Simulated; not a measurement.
# NO+ (triplet): one geometry, many settings

Aim: run NO+ (triplet) at one geometry under a spread of methods and options, and see what each costs and gives.

Program: an electronic-structure code, Gaussian basis. Level of theory: the settings change from run to run. These are calculated values, not measurements.

8 further runs of the same task are left out: 3 that didn't finish, 5 set aside as unsound or not needed.

## Step 1: The geometry

The geometry is a PBE0/def2-TZVP stationary point (not a proven minimum) of the parent state, kept for this charge and spin.

2 atoms, charge 1, spin multiplicity 3.

Atoms are counted from 1 here; the program's logs count them from 0.

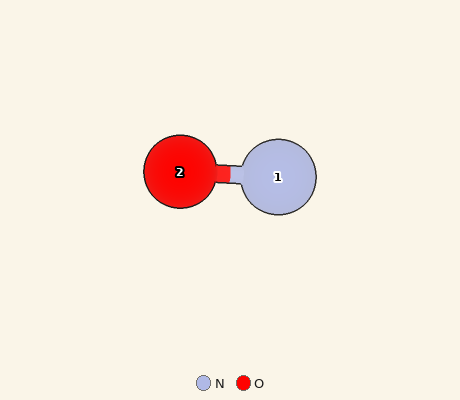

The geometry (nitrogen light blue, oxygen red); atoms are numbered from 1 in the order of the file.

## Step 2: HF/def2-SVP

File in.yaml:

```yaml
crystal:
  periodic: [false, false, false]
  atoms:
    - {symbol: N, position_ang: [0.000000, 0.000000, 0.000000]}
    - {symbol: O, position_ang: [0.000000, 0.000000, 1.053700]}
basis:
  gaussian: {orbitals: def2-SVP}
total_charge: 1
magnetization: {spin_polarized: false, initial_magnetization: 2}
hamiltonian: {xc: hf}
scf: {lower_state_search: off}
output: {orbitals: {seedname: orbitals}}
```

Run with:

```sh
$ dft run in.yaml --threads 1 --pin off --events-out ev --progress --plain --max-ram 2393MiB
```

The program printed:

```text
Functional definition: HF
  name "HF"
  cite "Fock, Z. Phys. 61, 126 (1930) doi:10.1007/BF01340294"
  parent pbe
  exchange = exact_x
  correlation = 0
these checks for a lower state are left out or cut short: stability, starts, cluster_reference, orbital_swaps, neighbouring_geometries, increment
270 factors; integrals over basis functions are off by at most 1.1e-3 eV
mean field evaluation 1: about -3495.1629 eV, gradient 3.2e1 eV
mean field evaluation 2: about -3495.1672 eV, gradient 3.2e1 eV
mean field evaluation 4: about -3497.4218 eV, gradient 6.6e0 eV
mean field evaluation 8: about -3497.8132 eV, gradient 5.4e-1 eV
mean field evaluation 16: about -3497.8187 eV, gradient 2.5e-6 eV
mean field -3497.81866381 eV, -128.5424649885 hartree, gradient 2.5e-6 eV, S^2 2.000000; 0 other end points of the search recorded, 0 dependent functions left out
reference -3497.81866381 eV, -128.5424649885 hartree; 8, 6 occupied and 20, 22 virtual orbitals, 270 factors
Total energy: -3497.81866381 eV, -128.5424649885 hartree
Checks for a lower state left out: stability, starts, cluster_reference, orbital_swaps, neighbouring_geometries, increment
```

It took 1.5 s on 1 thread of Intel Xeon at 2.50GHz, shared host.

## Step 3: FCI/STO-3G

File in.yaml:

```yaml
crystal:
  periodic: [false, false, false]
  atoms:
    - {symbol: N, position_ang: [0.000000, 0.000000, 0.000000]}
    - {symbol: O, position_ang: [0.000000, 0.000000, 1.053700]}
basis:
  gaussian: {orbitals: STO-3G}
total_charge: 1
magnetization: {spin_polarized: false, initial_magnetization: 2}
correlation: {method: fci, electrons: all}
```

Launched as before.

The program printed:

```text
Functional definition: HF
  name "HF"
  cite "Fock, Z. Phys. 61, 126 (1930) doi:10.1007/BF01340294"
  parent pbe
  exchange = exact_x
  correlation = 0
149 factors; integrals over basis functions are off by at most 4.3e-8 eV
mean field evaluation 1: about -3452.6002 eV, gradient 1.9e1 eV
mean field evaluation 2: about -3452.6621 eV, gradient 1.9e1 eV
mean field evaluation 4: about -3453.8858 eV, gradient 3.5e0 eV
mean field evaluation 8: about -3454.0973 eV, gradient 2.9e-1 eV
mean field evaluation 16: about -3453.1830 eV, gradient 5.7e-2 eV
mean field evaluation 32: about -3453.1830 eV, gradient 7.5e-5 eV
mean field evaluation 64: about -3451.9996 eV, gradient 1.2e0 eV
mean field evaluation 96: about -3451.9422 eV, gradient 1.6e-1 eV
mean field -3454.09936579 eV, -126.9358104200 hartree, gradient 7.2e-6 eV, S^2 2.000000; 9 other end points of the search recorded, 0 dependent functions left out
mean field evaluation 128: about -3453.2312 eV, gradient 5.0e-2 eV
reference -3454.09936579 eV, -126.9358104200 hartree; 8, 6 occupied and 2, 4 virtual orbitals, 149 factors
state -3457.73433152 eV, -127.0693929468 hartree
Total energy: -3457.73433152 eV, -127.0693929468 hartree
```

Wall time 4.3 s (1 thread of Intel Xeon at 2.50GHz, shared host).

From the report: 3,584 determinants, symmetry B2.

## Step 4: BCCD on ROHF/def2-SVP

Changes to in.yaml since step 3:

```diff
@@ -6,5 +6,7 @@
 basis:
-  gaussian: {orbitals: STO-3G}
+  gaussian: {orbitals: def2-SVP}
 total_charge: 1
 magnetization: {spin_polarized: false, initial_magnetization: 2}
-correlation: {method: fci, electrons: all}
+correlation: {method: bccd, electrons: all}
+scf: {lower_state_search: light}
+output: {forces: true}
```

The command is unchanged.

The program printed, shortened:

```text
Functional definition: HF
  name "HF"
  cite "Fock, Z. Phys. 61, 126 (1930) doi:10.1007/BF01340294"
  parent pbe
[...]
270 factors; integrals over basis functions are off by at most 1.1e-3 eV
[...]
mean field -3497.81866381 eV, -128.5424649885 hartree, gradient 2.5e-6 eV, S^2 2.000000; 7 other end points of the search recorded, 0 dependent functions left out
[...]
determinant -3497.81866381 eV, -128.5424649885 hartree, with singles and doubles -3506.14258944 eV, -128.8483636132 hartree
determinant -3497.49309865 eV, -128.5305006894 hartree, with singles and doubles -3504.82475763 eV, -128.7999341874 hartree
determinant -3496.35036231 eV, -128.4885059034 hartree, with singles and doubles -3503.65447270 eV, -128.7569270094 hartree
reference -3497.81866381 eV, -128.5424649885 hartree; 8, 6 occupied and 20, 22 virtual orbitals, 270 factors
second order -7.86990102 eV of doubles, -0.16932759 eV of singles
cycle   1  -8.28311400 eV  change    4.1e-2 eV  update   2.2e-2
[...]
cycle  14  -8.28857238 eV  change   -4.5e-7 eV  update   5.8e-7
[...]
Total energy: -3506.10723619 eV, -128.8470644052 hartree
Atom 0 at     0.000000     0.000000     0.000000 Å, force     0.000000    -0.000000   -16.214130 eV/Å
Atom 1 at     0.000000     0.000000     1.053700 Å, force     0.000000     0.000000    16.214131 eV/Å
Dipole moment:     0.000000    -0.000000    -0.385154 e Å
```

Wall time 22 s (1 thread of Intel Xeon at 2.50GHz, shared host).

From the report: correlation -8.2886 eV; largest double amplitude 0.12.

## Step 5: CCSDT(Q)/B on UHF/6-31G

File in.yaml:

```yaml
crystal:
  periodic: [false, false, false]
  atoms:
    - {symbol: N, position_ang: [0.000000, 0.000000, 0.000000]}
    - {symbol: O, position_ang: [0.000000, 0.000000, 1.053700]}
basis:
  gaussian: {orbitals: 6-31G}
total_charge: 1
magnetization: {spin_polarized: true, initial_magnetization: 2}
correlation: {method: ccsdt_q_b, electrons: outside_noble_gas}
```

Launched as before.

The program printed, shortened:

```text
Functional definition: HF
  name "HF"
  cite "Fock, Z. Phys. 61, 126 (1930) doi:10.1007/BF01340294"
  parent pbe
[...]
337 factors; integrals over basis functions are off by at most 5.0e-8 eV
[...]
mean field -3498.78151103 eV, -128.5778489709 hartree, gradient 2.8e-6 eV, S^2 2.264305; 9 other end points of the search recorded, 0 dependent functions left out
determinant -3498.78151103 eV, -128.5778489709 hartree, with singles and doubles -3504.09543355 eV, -128.7731320216 hartree
determinant -3497.99418115 eV, -128.5489151317 hartree, with singles and doubles -3502.48163249 eV, -128.7138259267 hartree
determinant -3496.93041307 eV, -128.5098223758 hartree, with singles and doubles -3501.22817240 eV, -128.6677621179 hartree
2 core orbitals not correlated: weight in the atoms' cores, before any rotation towards them, 1.000 or more for the frozen orbitals, at most 0.000 for the correlated occupied ones
reference -3498.78151103 eV, -128.5778489709 hartree; 6, 4 occupied and 10, 12 virtual orbitals, 337 factors
second order -4.46725400 eV of doubles, -0.00000000 eV of singles
cycle   1  -4.50867863 eV  change   -4.1e-2 eV  update   1.0e-1
[...]
cycle  20  -5.47431649 eV  change   -4.4e-7 eV  update   2.2e-7
perturbative correction -0.03722224 eV, -0.0013678921 hartree
Total energy: -3504.29304975 eV, -128.7803942833 hartree
```

Run time: 38 s. Hardware: 1 thread of Intel Xeon at 2.50GHz, shared host.

From the report: ⟨S²⟩ of the determinant 2.264 (pure triplet: 2.00); correlation -5.5115 eV; T1 0.065; largest double amplitude 0.15.

## Step 6: CCSD on UHF/x2c-TZVPPall

File in.yaml:

```yaml
crystal:
  periodic: [false, false, false]
  atoms:
    - {symbol: N, position_ang: [0.000000, 0.000000, 0.000000]}
    - {symbol: O, position_ang: [0.000000, 0.000000, 1.053700]}
basis:
  gaussian: {orbitals: x2c-TZVPPall}
total_charge: 1
magnetization: {spin_polarized: true, initial_magnetization: 2}
correlation: {method: ccsd, electrons: outside_noble_gas}
```

Same command.

The program printed, shortened:

```text
Functional definition: HF
  name "HF"
  cite "Fock, Z. Phys. 61, 126 (1930) doi:10.1007/BF01340294"
  parent pbe
[...]
406 factors; integrals over basis functions are off by at most 1.3e-3 eV
[...]
mean field -3504.99836113 eV, -128.8063139984 hartree, gradient 5.1e-6 eV, S^2 2.207659; 9 other end points of the search recorded, 0 dependent functions left out
determinant -3504.99836113 eV, -128.8063139984 hartree, with singles and doubles -3514.43703874 eV, -129.1531790027 hartree
determinant -3504.65210062 eV, -128.7935891591 hartree, with singles and doubles -3513.36299573 eV, -129.1137086500 hartree
determinant -3503.49451132 eV, -128.7510485372 hartree, with singles and doubles -3512.27633728 eV, -129.0737746885 hartree
2 core orbitals not correlated: weight in the atoms' cores, before any rotation towards them, 1.000 or more for the frozen orbitals, at most 0.000 for the correlated occupied ones
reference -3504.99836113 eV, -128.8063139984 hartree; 6, 4 occupied and 54, 56 virtual orbitals, 406 factors
second order -8.66344007 eV of doubles, -0.00000000 eV of singles
cycle   1  -9.42218710 eV  change   -9.2e-1 eV  update   2.2e-2
[...]
cycle  12  -9.49148565 eV  change    3.0e-6 eV  update   3.6e-6
Total energy: -3514.48984679 eV, -129.1551196626 hartree
Relativity: scalar
```

Run time: 38 s. Hardware: 1 thread of Intel Xeon at 2.50GHz, shared host.

From the report: ⟨S²⟩ of the determinant 2.208 (pure triplet: 2.00); correlation -9.4915 eV; T1 0.061; largest double amplitude 0.12.

## Step 7: BCCD on ROHF/cc-pVDZ

File in.yaml:

```yaml
crystal:
  periodic: [false, false, false]
  atoms:
    - {symbol: N, position_ang: [0.000000, 0.000000, 0.000000]}
    - {symbol: O, position_ang: [0.000000, 0.000000, 1.053700]}
basis:
  gaussian: {orbitals: cc-pVDZ}
total_charge: 1
magnetization: {spin_polarized: false, initial_magnetization: 2}
correlation: {method: bccd, electrons: valence}
scf: {lower_state_search: off}
```

Same command.

The program printed, shortened:

```text
Functional definition: HF
  name "HF"
  cite "Fock, Z. Phys. 61, 126 (1930) doi:10.1007/BF01340294"
  parent pbe
[...]
267 factors; integrals over basis functions are off by at most 6.6e-4 eV
[...]
mean field -3501.03849954 eV, -128.6607917689 hartree, gradient 4.3e-6 eV, S^2 2.000000; 0 other end points of the search recorded, 0 dependent functions left out
2 core orbitals not correlated: weight in the atoms' cores, before any rotation towards them, 1.000 or more for the frozen orbitals, at most 0.000 for the correlated occupied ones
reference -3501.03849954 eV, -128.6607917689 hartree; 6, 4 occupied and 20, 22 virtual orbitals, 267 factors
second order -7.77764100 eV of doubles, -0.17182555 eV of singles
cycle   1  -7.83472979 eV  change    1.2e-1 eV  update   8.9e-2
[...]
cycle  14  -8.20323061 eV  change    1.0e-5 eV  update   4.9e-6
Total energy: -3509.24173015 eV, -128.9622549336 hartree
Checks for a lower state left out: stability, starts, cluster_reference, orbital_swaps, neighbouring_geometries, increment
```

Wall time 6.5 s (1 thread of Intel Xeon at 2.50GHz, shared host).

From the report: correlation -8.2032 eV; largest double amplitude 0.12.

## Step 8: CASSCF(6,5)/6-31G

File in.yaml:

```yaml
crystal:
  periodic: [false, false, false]
  atoms:
    - {symbol: N, position_ang: [0.000000, 0.000000, 0.000000]}
    - {symbol: O, position_ang: [0.000000, 0.000000, 1.053700]}
basis:
  gaussian: {orbitals: 6-31G}
total_charge: 1
magnetization: {spin_polarized: false, initial_magnetization: 2}
correlation: {active_space: {window: {electrons: 6, orbitals: 5}}}
output: {forces: true}
```

The command is unchanged.

The program printed, shortened:

```text
Functional definition: HF
  name "HF"
  cite "Fock, Z. Phys. 61, 126 (1930) doi:10.1007/BF01340294"
  parent pbe
[...]
212 factors; integrals over basis functions are off by at most 1.2e-4 eV
[...]
mean field -3498.22826555 eV, -128.5575175747 hartree, gradient 2.3e-6 eV, S^2 2.000000; 8 other end points of the search recorded, 0 dependent functions left out
reference -3498.22826555 eV, -128.5575175747 hartree; 8, 6 occupied and 10, 12 virtual orbitals, 212 factors
state -3500.42902205 eV, -128.6383938843 hartree
[...]
Total energy: -3500.42902205 eV, -128.6383938843 hartree
Atom 0 at     0.000000     0.000000     0.000000 Å, force     0.000000     0.000000   -17.880495 eV/Å
Atom 1 at     0.000000     0.000000     1.053700 Å, force    -0.000000    -0.000000    17.880495 eV/Å
Dipole moment:     0.000000    -0.000000    -0.474663 e Å
```

Wall time 3 s (1 thread of Intel Xeon at 2.50GHz, shared host).

From the report: 100 determinants; active occupations 1.98, 1.89, 1.02, 1.00, 0.11.

## Step 9: CCSD(T) on UHF/def2-mTZVP

File in.yaml:

```yaml
crystal:
  periodic: [false, false, false]
  atoms:
    - {symbol: N, position_ang: [0.000000, 0.000000, 0.000000]}
    - {symbol: O, position_ang: [0.000000, 0.000000, 1.053700]}
basis:
  gaussian: {orbitals: def2-mTZVP}
total_charge: 1
magnetization: {spin_polarized: true, initial_magnetization: 2}
correlation: {method: ccsd_t, electrons: outside_noble_gas}
```

Same command.

The program printed, shortened:

```text
Functional definition: HF
  name "HF"
  cite "Fock, Z. Phys. 61, 126 (1930) doi:10.1007/BF01340294"
  parent pbe
[...]
365 factors; integrals over basis functions are off by at most 6.8e-4 eV
[...]
mean field -3502.37474585 eV, -128.7098979152 hartree, gradient 6.6e-6 eV, S^2 2.207266; 9 other end points of the search recorded, 0 dependent functions left out
determinant -3502.37474585 eV, -128.7098979152 hartree, with singles and doubles -3510.41255133 eV, -129.0052818185 hartree
determinant -3501.95601922 eV, -128.6945099954 hartree, with singles and doubles -3509.26943576 eV, -128.9632730960 hartree
determinant -3500.80072499 eV, -128.6520537153 hartree, with singles and doubles -3508.12446771 eV, -128.9211962963 hartree
2 core orbitals not correlated: weight in the atoms' cores, before any rotation towards them, 1.000 or more for the frozen orbitals, at most 0.000 for the correlated occupied ones
reference -3502.37474585 eV, -128.7098979152 hartree; 6, 4 occupied and 35, 37 virtual orbitals, 365 factors
second order -7.25819610 eV of doubles, -0.00000000 eV of singles
cycle   1  -8.04668377 eV  change   -2.4e-1 eV  update   2.0e-2
[...]
cycle  12  -8.09726200 eV  change    1.6e-6 eV  update   2.7e-6
perturbative correction -0.31155932 eV, -0.0114495938 hartree
Total energy: -3510.78356717 eV, -129.0189163991 hartree
```

It took 20 s on 1 thread of Intel Xeon at 2.50GHz, shared host.

From the report: ⟨S²⟩ of the determinant 2.207 (pure triplet: 2.00); correlation -8.4088 eV; T1 0.061; largest double amplitude 0.12.

## Step 10: CCSD/cc-pVTZ

File in.yaml:

```yaml
crystal:
  periodic: [false, false, false]
  atoms:
    - {symbol: N, position_ang: [0.000000, 0.000000, 0.000000]}
    - {symbol: O, position_ang: [0.000000, 0.000000, 1.053700]}
basis:
  gaussian: {orbitals: cc-pVTZ, fitting: {mean_field: def2-universal-jkfit}}
total_charge: 1
magnetization: {spin_polarized: true, initial_magnetization: 2}
hamiltonian: {xc: {name: PBE}}
correlation: {method: ccsd, electrons: outside_noble_gas}
```

Launched as before.

The program printed, shortened:

```text
Functional definition: PBE
  name "PBE"
  cite "Perdew, Burke & Ernzerhof, Phys. Rev. Lett. 77, 3865 (1996) doi:10.1103/PhysRevLett.77.3865"
  parent pbe
[...]
154 factors; integrals over basis functions are off by at most 6.6e-1 eV
[...]
mean field -3515.13341468 eV, -129.1787703464 hartree, gradient 6.4e-6 eV, S^2 2.006785; 8 other end points of the search recorded, 0 dependent functions left out
2 core orbitals not correlated: weight in the atoms' cores, before any rotation towards them, 1.000 or more for the frozen orbitals, at most 0.000 for the correlated occupied ones
reference -3501.48900947 eV, -128.6773477034 hartree; 6, 4 occupied and 52, 54 virtual orbitals, 154 factors
second order -10.65029316 eV of doubles, -0.58833146 eV of singles
cycle   1  -9.87798950 eV  change     1.3e0 eV  update   1.2e-1
[...]
cycle  12  -10.51269313 eV  change    6.6e-6 eV  update   1.1e-5
Total energy: -3512.00170259 eV, -129.0636820500 hartree
```

Run time: 31 s. Hardware: 1 thread of Intel Xeon at 2.50GHz, shared host.

From the report: ⟨S²⟩ of the determinant 2.007 (pure triplet: 2.00); correlation -10.5127 eV; T1 0.019; largest double amplitude 0.11. The orbitals are Kohn-Sham ones, so correlation energy and T1 don't compare with those on Hartree-Fock orbitals.

## Step 11: All runs side by side

Where basis and cores are those of an earlier UCCSDT(Q)/cc-pVDZ run (-3509.6294 eV), and the state is the same kind, the miss against it is given.

| level | correlated | functions | energy (eV) | from UCCSDT(Q) (meV) | time |
| --- | --- | --- | --- | --- | --- |
| HF/def2-SVP |  | 28 | -3497.8187 |  | 1.5 s |
| FCI/STO-3G | all | 10 | -3457.7343 |  | 4.3 s |
| BCCD on ROHF/def2-SVP | all | 28 | -3506.1072 |  | 22 s |
| CCSDT(Q)/B on UHF/6-31G | outside noble gas | 18 | -3504.2930 |  | 38 s |
| CCSD on UHF/x2c-TZVPPall | outside noble gas | 62 | -3514.4898 |  | 38 s |
| BCCD on ROHF/cc-pVDZ | valence | 28 | -3509.2417 | 387.7 | 6.5 s |
| CASSCF(6,5)/6-31G |  | 18 | -3500.4290 |  | 3 s |
| CCSD(T) on UHF/def2-mTZVP | outside noble gas | 43 | -3510.7836 |  | 20 s |
| CCSD/cc-pVTZ (on PBE orbitals) | outside noble gas | 60 | -3512.0017 |  | 31 s |

## Step 12: Results

| quantity | value |
| --- | --- |
| runs | 9 |
| quickest | HF/def2-SVP, 1.5 s |
| slowest | CCSDT(Q)/B on UHF/6-31G, 38 s |

In words: Total energies in different bases, with other cores or another treatment of relativity can't be set against each other. CCSDT(Q)/B on UHF/6-31G took 26 times as long as HF/def2-SVP; the jobs differ in more than the method.
